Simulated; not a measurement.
NiGe: single-point calculation

- system: NiGe (Pnma, 16 atoms in the cell)
- method: DFT, PBEsol, plane waves, PAW, no spin polarisation

The structure derives from an entry of the Crystallography Open Database. Figures and captions count atoms from 1; the log counts them from 0 in places.

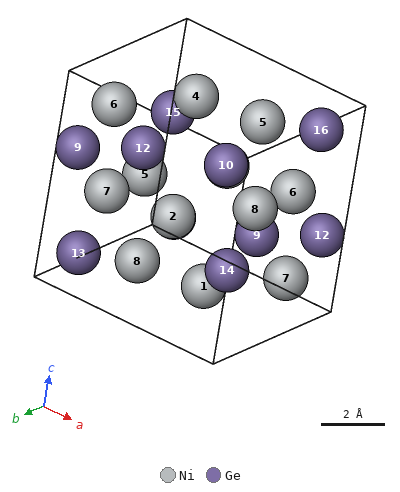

The input geometry (spheres-only view of the cell of the calculation, seen at an oblique angle; atoms are numbered from 1 in the order of the input). An atom can appear more than once, as a periodic image.

Input file
```yaml
crystal:
  lattice:
    - [-5.3130439547, -3.4434068082, 0.0]
    - [5.3130439547, -3.4434068082, 0.0]
    - [0.0, 3.4434068082, 5.7308686169]
  atoms:
    - { symbol: Ni, position: [0.722973492, 0.7159232435, 0.1888967355] }
    - { symbol: Ni, position: [0.222973492, 0.2159232435, 0.1888967355] }
    - { symbol: Ni, position: [0.777026508, 0.7840767565, 0.8111032645] }
    - { symbol: Ni, position: [0.277026508, 0.2840767565, 0.8111032645] }
    - { symbol: Ni, position: [0.4659232435, 0.972973492, 0.6888967355] }
    - { symbol: Ni, position: [0.9659232435, 0.472973492, 0.6888967355] }
    - { symbol: Ni, position: [0.0340767565, 0.527026508, 0.3111032645] }
    - { symbol: Ni, position: [0.5340767565, 0.027026508, 0.3111032645] }
    - { symbol: Ge, position: [0.0136371356, 0.8250620154, 0.588699151] }
    - { symbol: Ge, position: [0.5136371356, 0.3250620154, 0.588699151] }
    - { symbol: Ge, position: [0.4863628644, 0.6749379846, 0.411300849] }
    - { symbol: Ge, position: [0.9863628644, 0.1749379846, 0.411300849] }
    - { symbol: Ge, position: [0.0750620154, 0.7636371356, 0.088699151] }
    - { symbol: Ge, position: [0.5750620154, 0.2636371356, 0.088699151] }
    - { symbol: Ge, position: [0.4249379846, 0.7363628644, 0.911300849] }
    - { symbol: Ge, position: [0.9249379846, 0.2363628644, 0.911300849] }
basis:
  ecutwfc: 420
kpoints:
  mp_grid: { grid: [8, 8, 8] }
hamiltonian:
  xc: pbesol
scf:
  occupations: { method: gaussian, width: 0.1 }
  lower_state_search: "off"
output:
  forces: true
  eigenvalues: true
  stress: true
```

Launched with:
```bash
dft run input.yaml --threads 2 --pin off --max-ram 5120MiB --backend cpu --events-out ev --progress --plain --runs-dir out
```

The program's output
```
Engine: dft, aarch64-unknown-linux-gnu
Pseudopotentials: kind: paw
Pseudopotential: Ni, paw, valence charge 18, recommended cutoff 420 eV (normal), Ni.paw
Pseudopotential: Ge, paw, valence charge 14, recommended cutoff 420 eV (normal), Ge.paw
Functional definition: PBEsol
  exchange = pbesol_x
  correlation = pbesol_c
Crystal: 16 atoms, lattice volume = 209.692 Å³
Basis set: ecut = 420 eV, 4093 PW (Γ), exchange–correlation on 90×90×90 points (8 copies of the dense FFT grid, shifted against one another)
Bands: 154, of which v1, the nominal top of the filled ones, is band 128 counted from 1 (127 counted from 0)
Symmetry: 16 space group operations
Space group: Pnma (ITA 62), of the structure as read, at distance tolerance 5.9e-5 Å
k-points: 95 of 512
Non-local potential: Ni, projectors of the file, l = 0: 3, l = 1: 2, l = 2: 3, l = 3: 1
Non-local potential: Ge, projectors of the file, l = 0: 2, l = 1: 2, l = 2: 3, l = 3: 1
PAW form: soft (Blöchl's): semilocal exchange-correlation on the pseudo side does not see the compensation charge
PAW frozen core: Ni, regenerated for the run's functional, and the local potential with it (the file was generated under x = pbe(κ = 0.804, μ = 0.2195149727645171), c = pbe(β = 0.06672455060314922))
PAW frozen core: Ge, regenerated for the run's functional, and the local potential with it (the file was generated under x = pbe(κ = 0.804, μ = 0.2195149727645171), c = pbe(β = 0.06672455060314922))
PAW one-centre angular grid: Ni, 590 points (default); XC on 64 Gauss nodes
PAW one-centre angular grid: Ge, 590 points (default); XC on 64 Gauss nodes
Initial density: superposition of atomic densities (neutral atoms: chi_scale 0, normalization atom), corrected by the library's trained network
Initial wavefunctions: pseudopotential atomic-orbital guess
Functional: x = pbesol(κ = 0.804, μ = 0.12345679012345678), c = pbesol(β = 0.046)
SCF iter   1: F=—  HF=-80473.787715 eV  |F-HF|=—  |Δ(HF+E_count)|=         —  Δρ=1.94e-2  dr2=4.68e-1  ethr=1.77e-3  ⟨swp⟩=5.0  Hψ=46879  notcnv=0  defer=808
preconditioner: auto → Kerker (q_TF=auto, 2.821 Å⁻¹)  [metal: Δε(μ)=0.012 eV  Ē_g=16.904 eV  σ=0.100 eV  W_gap=0.07  n_scr=70 (ndim 8)  ℏωp=35.5 eV  f_vac=0.000  D(μ)=4.59/eV (n_scr^D=26)]
SCF iter   2: F=—  HF=-80473.728300 eV  |F-HF|=—  |Δ(HF+E_count)|=   5.94e-2  Δρ=5.17e-3  dr2=3.89e-2  ethr=1.83e-4  ⟨swp⟩=2.9  Hψ=28488  notcnv=0  defer=1731
SCF iter   3: F=—  HF=-80473.723789 eV  |F-HF|=—  |Δ(HF+E_count)|=   4.51e-3  Δρ=1.39e-3  dr2=3.59e-3  ethr=1.52e-5  ⟨swp⟩=2.0  Hψ=14405  notcnv=0  defer=1731
SCF iter   4: F=—  HF=-80473.723127 eV  |F-HF|=—  |Δ(HF+E_count)|=   6.62e-4  Δρ=2.45e-4  dr2=1.63e-4  ethr=1.40e-6  ⟨swp⟩=2.1  Hψ=18948  notcnv=0  defer=1731
SCF iter   5: F=—  HF=-80473.723139 eV  |F-HF|=—  |Δ(HF+E_count)|=   1.19e-5  Δρ=1.53e-4  dr2=3.25e-5  ethr=6.38e-8  ⟨swp⟩=2.0  Hψ=23133  notcnv=0  defer=1731
SCF iter   6: F=—  HF=-80473.723177 eV  |F-HF|=—  |Δ(HF+E_count)|=   3.81e-5  Δρ=4.43e-5  dr2=5.68e-6  ethr=1.27e-8  ⟨swp⟩=2.0  Hψ=16799  notcnv=0  defer=1731
SCF iter   7: F=—  HF=-80473.723176 eV  |F-HF|=—  |Δ(HF+E_count)|=   1.30e-6  Δρ=1.32e-5  dr2=5.92e-7  ethr=2.22e-9  ⟨swp⟩=2.0  Hψ=18153  notcnv=0  defer=1731
SCF iter   8: F=-80473.723175 eV  HF=-80473.723175 eV  |F-HF|=7.35e-9  |Δ(HF+E_count)|=   1.35e-7  Δρ=2.94e-6  dr2=1.95e-8  ethr=3.91e-11  ⟨swp⟩=9.0  Hψ=69739  notcnv=0
SCF 1 converged in 8 iterations: F = -80473.723175 eV  dr2 = 1.95e-8
  greatest PAW one-centre occupation: 1.001 electrons in one spin orbital (limit 2), on the Ni atom at site 3 (counted from 0), in its partial waves of l = 1
SCF converged after 8 iterations
Free energy (F): -80473.723175 eV
Harris-Foulkes:  -80473.723175 eV  (|F-HF|=7.35e-9)
Internal energy: -80473.700251 eV  (E = F + TS)
E sigma→0 (E₀):  -80473.711713 eV
Entropy (-TS):   -0.022924 eV (-1.433 meV/atom)
Fermi energy:    15.802718 eV
--- Per-component energies (eV) ---
  E_band       = -3065.052975
  E_kinetic    = 3188.079450
  E_local      = -46425.087855  (includes V_loc(G=0)·N_el)
  E_nonlocal   = 8470.722666
  E_hartree    = 19921.188237
  E_xc         = -1288.587384
  E_vxc        = -1409.932610  (∫ρ·V_xc dr)
  E_paw        = -28612.977207  (= ΣΔE_a)
  E_vpaw       = -6731.223859  (= ΣTr[D̂ρ^β])
  E_aug_tail   = 0.006728  (compensation charges beyond the density's cutoff)
  E_ewald      = -35735.966687
  E_core_change = 8.921801  (= ΣΔE_core)
  E_smearing   = -0.022924  (= −TS)
  E_closure    = -0.000000  (closes the sum)
  Σ components = -80473.723175   (vs F -80473.723175, Δ=0.00e0)
--- Forces (eV/Å), atoms counted from 1 ---
  atom   1  Ni    -0.00049887     0.00000000     0.00130248
  atom   2  Ni    -0.00049887    -0.00000000     0.00130248
  atom   3  Ni     0.00049887     0.00000000    -0.00130248
  atom   4  Ni     0.00049887    -0.00000000    -0.00130248
  atom   5  Ni     0.00049887     0.00000000     0.00130248
  atom   6  Ni     0.00049887     0.00000000     0.00130248
  atom   7  Ni    -0.00049887     0.00000000    -0.00130248
  atom   8  Ni    -0.00049887     0.00000000    -0.00130248
  atom   9  Ge    -0.00016071    -0.00000000     0.00218115
  atom  10  Ge    -0.00016071    -0.00000000     0.00218115
  atom  11  Ge     0.00016071     0.00000000    -0.00218115
  atom  12  Ge     0.00016071     0.00000000    -0.00218115
  atom  13  Ge     0.00016071    -0.00000000     0.00218115
  atom  14  Ge     0.00016071     0.00000000     0.00218115
  atom  15  Ge    -0.00016071     0.00000000    -0.00218115
  atom  16  Ge    -0.00016071     0.00000000    -0.00218115
  max |Σ_I F_I| component: 1.02e-17 eV/Å
--- Stress (GPa, compression-positive) ---
       -0.034096       0.000000       0.000000
        0.000000       0.064004       0.000000
        0.000000       0.000000      -0.097262
  P = ⅓ Tr σ = -0.0225 GPa (-0.225 kbar)
--- Band table (eV; the first three rows and the last of 95) ---
  k-point 0: bands = ["-87.4880", "-87.4854", "-87.4851", "-87.4851", "-87.4851", "-87.4851", "-87.4851", "-87.4824", "-48.0789", "-48.0732", "-48.0691", "-48.0691", "-48.0691", "-48.0691", "-48.0688", "-48.0539", "-48.0498", "-48.0420", "-48.0396", "-48.0366", "-48.0366", "-48.0366", "-48.0366", "-48.0360", "-48.0286", "-48.0286", "-48.0286", "-48.0286", "-48.0275", "-48.0239", "-48.0186", "-48.0171", "-8.8746", "-8.8604", "-8.8565", "-8.8565", "-8.8565", "-8.8565", "-8.8531", "-8.8504", "-8.8353", "-8.8177", "-8.8177", "-8.8177", "-8.8177", "-8.8139", "-8.8133", "-8.8081", "-8.7988", "-8.7954", "-8.7944", "-8.7892", "-8.7892", "-8.7892", "-8.7892", "-8.7853", "-8.7839", "-8.7779", "-8.7766", "-8.7732", "-8.7732", "-8.7732", "-8.7732", "-8.7660", "-8.7653", "-8.7620", "-8.7612", "-8.7587", "-8.7582", "-8.7582", "-8.7582", "-8.7582", "2.6132", "5.9493", "6.7054", "6.7054", "6.7054", "6.7054", "6.9827", "7.2479", "9.3422", "9.5570", "9.5570", "9.5570", "9.5570", "9.9389", "11.7461", "12.0568", "12.1621", "12.2152", "12.3623", "12.5164", "12.5164", "12.5164", "12.5164", "12.5337", "12.6020", "12.8189", "12.8189", "12.8189", "12.8189", "12.9937", "13.0934", "13.2242", "13.3886", "13.5064", "13.5064", "13.5064", "13.5064", "13.6581", "13.7536", "13.8364", "13.9283", "13.9297", "13.9310", "13.9310", "13.9310", "13.9310", "14.0188", "14.0434", "14.1374", "14.1990", "14.1990", "14.1990", "14.1990", "14.7249", "14.7945", "14.9398", "16.5284", "16.6104", "18.3658", "18.3658", "18.3658", "18.3658", "19.1406", "19.1406", "19.1406", "19.1406", "19.7642", "19.8963", "20.2017", "20.4655", "20.6410", "21.6760", "22.0177", "22.0177", "22.0177", "22.0177", "22.4379", "22.5597", "22.9770", "22.9770", "22.9770", "22.9770"]
  k-point 1: bands = ["-87.4880", "-87.4858", "-87.4851", "-87.4851", "-87.4851", "-87.4851", "-87.4847", "-87.4825", "-48.0788", "-48.0737", "-48.0691", "-48.0691", "-48.0691", "-48.0691", "-48.0681", "-48.0550", "-48.0489", "-48.0422", "-48.0395", "-48.0366", "-48.0366", "-48.0366", "-48.0366", "-48.0362", "-48.0286", "-48.0286", "-48.0286", "-48.0286", "-48.0273", "-48.0240", "-48.0185", "-48.0172", "-8.8741", "-8.8609", "-8.8564", "-8.8564", "-8.8564", "-8.8564", "-8.8529", "-8.8503", "-8.8349", "-8.8178", "-8.8178", "-8.8178", "-8.8178", "-8.8152", "-8.8128", "-8.8069", "-8.7996", "-8.7950", "-8.7941", "-8.7885", "-8.7885", "-8.7885", "-8.7885", "-8.7847", "-8.7835", "-8.7789", "-8.7757", "-8.7734", "-8.7734", "-8.7734", "-8.7734", "-8.7677", "-8.7664", "-8.7615", "-8.7608", "-8.7588", "-8.7587", "-8.7587", "-8.7587", "-8.7587", "2.6821", "5.5700", "6.6673", "6.6673", "6.6673", "6.6673", "7.2551", "7.2813", "9.2636", "9.6815", "9.6815", "9.6815", "9.6815", "10.2027", "11.5459", "12.0483", "12.1823", "12.2321", "12.2356", "12.5007", "12.5007", "12.5007", "12.5007", "12.6013", "12.6014", "12.7941", "12.7941", "12.7941", "12.7941", "13.0181", "13.0823", "13.1924", "13.4121", "13.4578", "13.4578", "13.4578", "13.4578", "13.6733", "13.7666", "13.7996", "13.8267", "13.8978", "13.9521", "13.9521", "13.9521", "13.9521", "13.9613", "14.0412", "14.2169", "14.2169", "14.2169", "14.2169", "14.2961", "14.6451", "14.9499", "15.0562", "16.7054", "16.7547", "17.7307", "17.7307", "17.7307", "17.7307", "19.1355", "19.6146", "19.6146", "19.6146", "19.6146", "20.0780", "20.2471", "20.2820", "20.4268", "21.6799", "22.0845", "22.0846", "22.0846", "22.0846", "22.5207", "22.5907", "23.2385", "23.3460", "23.3923", "23.3923"]
  k-point 2: bands = ["-87.4878", "-87.4863", "-87.4851", "-87.4851", "-87.4851", "-87.4851", "-87.4842", "-87.4827", "-48.0783", "-48.0748", "-48.0690", "-48.0690", "-48.0690", "-48.0690", "-48.0664", "-48.0571", "-48.0473", "-48.0426", "-48.0392", "-48.0367", "-48.0367", "-48.0367", "-48.0367", "-48.0367", "-48.0286", "-48.0286", "-48.0286", "-48.0286", "-48.0268", "-48.0243", "-48.0184", "-48.0174", "-8.8725", "-8.8624", "-8.8559", "-8.8559", "-8.8559", "-8.8559", "-8.8523", "-8.8501", "-8.8333", "-8.8182", "-8.8182", "-8.8182", "-8.8182", "-8.8182", "-8.8115", "-8.8035", "-8.8015", "-8.7943", "-8.7933", "-8.7866", "-8.7866", "-8.7866", "-8.7866", "-8.7829", "-8.7827", "-8.7819", "-8.7742", "-8.7742", "-8.7742", "-8.7742", "-8.7730", "-8.7711", "-8.7692", "-8.7616", "-8.7603", "-8.7600", "-8.7600", "-8.7600", "-8.7600", "-8.7589", "2.8877", "4.9123", "6.5829", "6.5829", "6.5829", "6.5829", "7.3768", "7.5972", "9.2066", "10.0048", "10.0048", "10.0048", "10.0048", "10.7863", "10.9871", "12.0852", "12.0887", "12.2375", "12.2767", "12.4298", "12.4298", "12.4298", "12.4298", "12.6215", "12.7280", "12.7280", "12.7280", "12.7280", "12.7293", "13.0813", "13.1188", "13.1254", "13.3579", "13.3617", "13.3617", "13.3617", "13.3617", "13.5407", "13.7074", "13.7285", "13.7417", "13.8633", "13.9820", "13.9820", "13.9820", "13.9820", "14.0221", "14.0623", "14.2714", "14.2714", "14.2714", "14.2714", "14.4514", "14.5220", "15.0127", "15.5746", "16.9229", "16.9229", "16.9229", "16.9229", "16.9302", "17.1672", "18.3842", "19.2965", "19.8349", "19.9523", "19.9523", "19.9523", "19.9523", "20.3704", "20.9220", "21.6842", "22.5077", "22.5077", "22.5077", "22.5077", "22.5228", "22.8655", "23.1884", "23.3867", "24.3705", "24.3705"]
  k-point 94: bands = ["-87.4866", "-87.4866", "-87.4865", "-87.4865", "-87.4839", "-87.4839", "-87.4837", "-87.4837", "-48.0756", "-48.0756", "-48.0735", "-48.0735", "-48.0660", "-48.0660", "-48.0598", "-48.0598", "-48.0491", "-48.0491", "-48.0378", "-48.0378", "-48.0337", "-48.0337", "-48.0334", "-48.0334", "-48.0321", "-48.0321", "-48.0288", "-48.0288", "-48.0257", "-48.0257", "-48.0176", "-48.0176", "-8.8658", "-8.8658", "-8.8604", "-8.8604", "-8.8552", "-8.8552", "-8.8509", "-8.8509", "-8.8278", "-8.8278", "-8.8244", "-8.8244", "-8.8100", "-8.8100", "-8.8048", "-8.8048", "-8.7963", "-8.7963", "-8.7951", "-8.7951", "-8.7885", "-8.7885", "-8.7857", "-8.7857", "-8.7796", "-8.7796", "-8.7741", "-8.7741", "-8.7736", "-8.7736", "-8.7682", "-8.7682", "-8.7680", "-8.7680", "-8.7614", "-8.7614", "-8.7605", "-8.7605", "-8.7564", "-8.7564", "4.4499", "4.4499", "5.5544", "5.5544", "5.6244", "5.6244", "7.6222", "7.6222", "10.5297", "10.5297", "10.6909", "10.6909", "11.2109", "11.2109", "11.6227", "11.6227", "11.9825", "11.9825", "12.2051", "12.2051", "12.4574", "12.4574", "12.4836", "12.4836", "12.7953", "12.7953", "12.8571", "12.8571", "13.1851", "13.1851", "13.2591", "13.2591", "13.2642", "13.2642", "13.4533", "13.4533", "13.5225", "13.5225", "13.6601", "13.6601", "13.9135", "13.9135", "13.9189", "13.9189", "13.9994", "13.9994", "14.0249", "14.0249", "14.1508", "14.1508", "14.5320", "14.5320", "14.8593", "14.8593", "15.2888", "15.2888", "16.5250", "16.5250", "17.8438", "17.8438", "18.0334", "18.0334", "18.3729", "18.3729", "18.3957", "18.3957", "18.4249", "18.4249", "18.4357", "18.4357", "18.6965", "18.6965", "19.9669", "19.9669", "21.4099", "21.4099", "23.0114", "23.0114", "24.9130", "24.9130", "25.6614", "25.6614"]
```

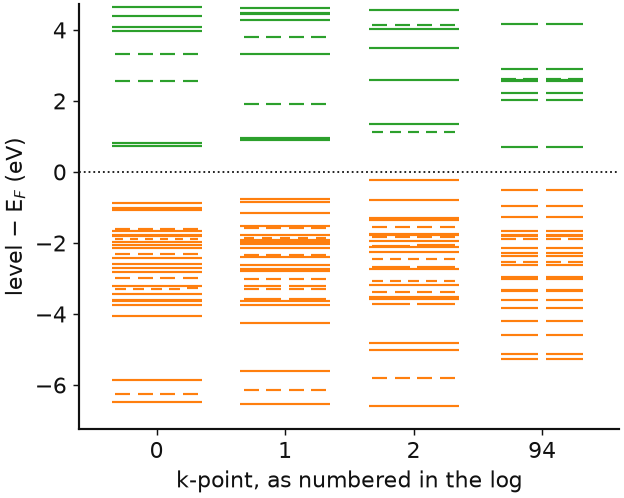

Kohn–Sham levels near the Fermi level (dotted) at the few k-points that the log prints; levels within 0.02 eV of each other stand side by side. The system is metallic on the full mesh.

Key numbers

- outcome: converged
- space group (tolerance 0.01 Å): Pnma (62)
- electrons treated: 256
- free energy: −80473.7232 eV
- Fermi energy: 15.803 eV
- gap on the k-point mesh: none (metallic)
- pressure: −0.02 GPa
- largest force (length of the vector): 0.002 eV/Å
- hardware: 2 threads of Arm Neoverse V2, 128 GiB of memory available, shared host
- wall time: 1.8 min (CPU time 3.6 min)
- peak memory: 2.2 GiB

Settings chosen away from the usual ones: scf.lower_state_search set to off. The run has no spin polarisation, so a magnetic state may lie lower.
